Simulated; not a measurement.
**GaGe (quartet): trial inputs and their diagnosis at distance Ge1–Ga2 = 2.259 Å**

2 inputs are run for GaGe (quartet) as typed; the log has to tell whether the result can be used and what must change.

Method: the settings change from run to run; program: unnamed code, Gaussian basis.

22 further runs of the same task are left out: 3 for a known fault of the program, 13 that didn't finish, 6 set aside as unsound or not needed. Runs told in other sessions of the task aren't counted.

### 1 The geometry

The geometry derives from a PBE0/def2-TZVP stationary point (not a proven minimum). One bond is set to the value named and the two fragments are kept rigid. No spin-orbit coupling is included. The filled d shell of Ge, Ga may be among the frozen orbitals whatever the setting's name suggests.

2 atoms, charge 0, spin multiplicity 4.

Atoms are counted from 1 here; the program's logs count them from 0.

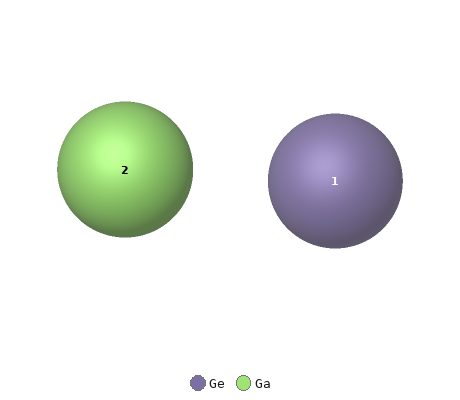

The geometry (germanium purple, gallium green); atoms are numbered from 1 in the order of the file.

### 2 Attempt 1

in.yaml reads:

```yaml
crystal:
  periodic: [false, false, false]
  atoms:
    - {symbol: Ge, position_ang: [0.000000, 0.000000, 0.000000]}
    - {symbol: Ga, position_ang: [0.000000, 0.000000, 2.259000]}
basis:
  gaussian: {orbitals: cc-pVDZ}
magnetization: {spin_polarized: false, initial_magnetization: 3}
correlation: {method: fic_mrcisd_q, electrons: outside_noble_gas, active_space: {window: {electrons: 3, orbitals: 1}}}
accuracy: high
```

Command:

```
$ dft run in.yaml --threads 1 --pin off --events-out ev --progress --plain --max-ram 2393MiB
```

The log of the run:

```text
Functional definition: HF
  name "HF"
  cite "Fock, Z. Phys. 61, 126 (1930) doi:10.1007/BF01340294"
  parent pbe
  exchange = exact_x
  correlation = 0
1040 factors; integrals over basis functions are off by at most 4.4e-9 eV
mean field evaluation 1: about -108805.0092 eV, gradient 4.0e0 eV
mean field evaluation 2: about -108805.0637 eV, gradient 4.2e0 eV
mean field evaluation 4: about -108805.3070 eV, gradient 8.0e-1 eV
mean field evaluation 8: about -108805.3181 eV, gradient 9.9e-3 eV
mean field evaluation 16: about -108804.9915 eV, gradient 1.9e0 eV
mean field -108805.31811674 eV, -3998.5216898966 hartree, gradient 4.7e-8 eV, S^2 3.750000; 2 other end points of the search recorded, 0 dependent functions left out
reference -108805.31811674 eV, -3998.5216898966 hartree; 33, 30 occupied and 21, 24 virtual orbitals, 1040 factors
Error: 3 electrons in 1 orbitals form no window around the highest filled level of the reference
```

Run time: 2.5 s. Hardware: 1 thread of Arm Neoverse V2, shared host.

Diagnosis: The run stopped with an error. The active window can't be built from these electrons and orbitals. Fix: choose counts that fit the spin, the electrons and the basis.

### 3 Attempt 2

in.yaml reads:

```yaml
crystal:
  periodic: [false, false, false]
  atoms:
    - {symbol: Ge, position_ang: [0.000000, 0.000000, 2.259000]}
    - {symbol: Ga, position_ang: [0.000000, 0.000000, 2.259000]}
basis:
  gaussian: {orbitals: cc-pVDZ}
magnetization: {spin_polarized: false, initial_magnetization: 3}
hamiltonian: {pseudopotentials: {relativity: none}}
correlation: {active_space: {window: {electrons: 5, orbitals: 5}}}
scf: {lower_state_search: off}
output: {forces: true}
```

The command is unchanged.

The log of the run:

```text
Error: two nuclei lie on one point
```

It took 0.03 s on 1 thread of Arm Neoverse V2, shared host.

What is wrong: The run was refused. One atom lies on top of another. The shortest distance is 0.00 Å, against 2.26 Å in the geometry of step 1. Cure: restore its position.

### 4 Summary

| attempt | level | ended | cause | time |
| --- | --- | --- | --- | --- |
| 1 | MRCISD+Q(3,1)/cc-pVDZ | stopped by an error | the active window can't be built from these electrons and orbitals | 2.5 s |
| 2 | CASSCF(5,5)/cc-pVDZ | refused | one atom lies on top of another | 0.03 s |

1 stopped by an error, 1 refused.
